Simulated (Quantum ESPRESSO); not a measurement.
# Zone-centre vibrations of Li₂S

Li₂S in the cubic space group Fm3̄m, with a = 5.567 Å. The modes were computed with LDA in Quantum ESPRESSO, at the computed lattice constants. Each line is drawn with a width of 8 cm⁻¹, chosen for the plot; the lines are those of transverse modes, and the longitudinal ones of polar modes lie higher.

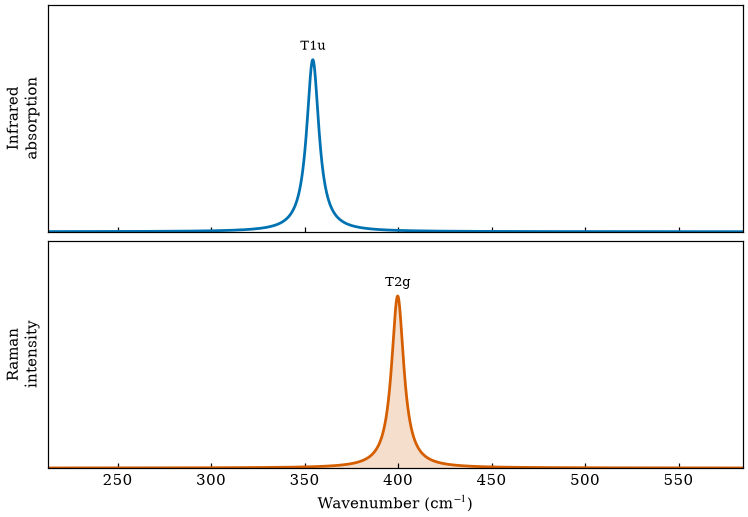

## Exercises

1. At which wavenumber is the strongest infrared line?
2. How many lines does the infrared spectrum show, counting those above 3 % of the strongest?
3. Is there a mode that shows in both spectra, and what does that say about the crystal?

## Answers

1. 354.4 cm⁻¹.
2. One, although there are 6 optical modes at the zone centre.
3. No. That fits a crystal with a centre of inversion.

```
frequency (cm⁻¹)  modes  symmetry  infrared (strongest = 100)  Raman (strongest = 100)
           354.4      3       T1u                         100                        0
           399.8      3       T2g                           0                      100
```

Measured cost of this study's runs, whether or not they are used above (LDA, Li2S, 3 atoms, k-mesh 8×8×8, cutoff 74 Ry), on shared hosts:

| program | run | hardware | wall time |
| --- | --- | --- | --- |
| Quantum ESPRESSO's pw.x | SCF | 4 MPI ranks of Arm Neoverse V2 | 5 s |
| Quantum ESPRESSO's ph.x | phonons by linear response | 4 MPI ranks of Arm Neoverse V2 | 4.3 min |
| Quantum ESPRESSO's dynmat.x | zone-centre modes, IR and Raman | 1 thread of Arm Neoverse V2 | 0.47 s |

Each time is that of one step. Some steps read the files of earlier runs, which need not all be listed here.

[This study's Quantum ESPRESSO runs used a patched development version (8.0dev).]
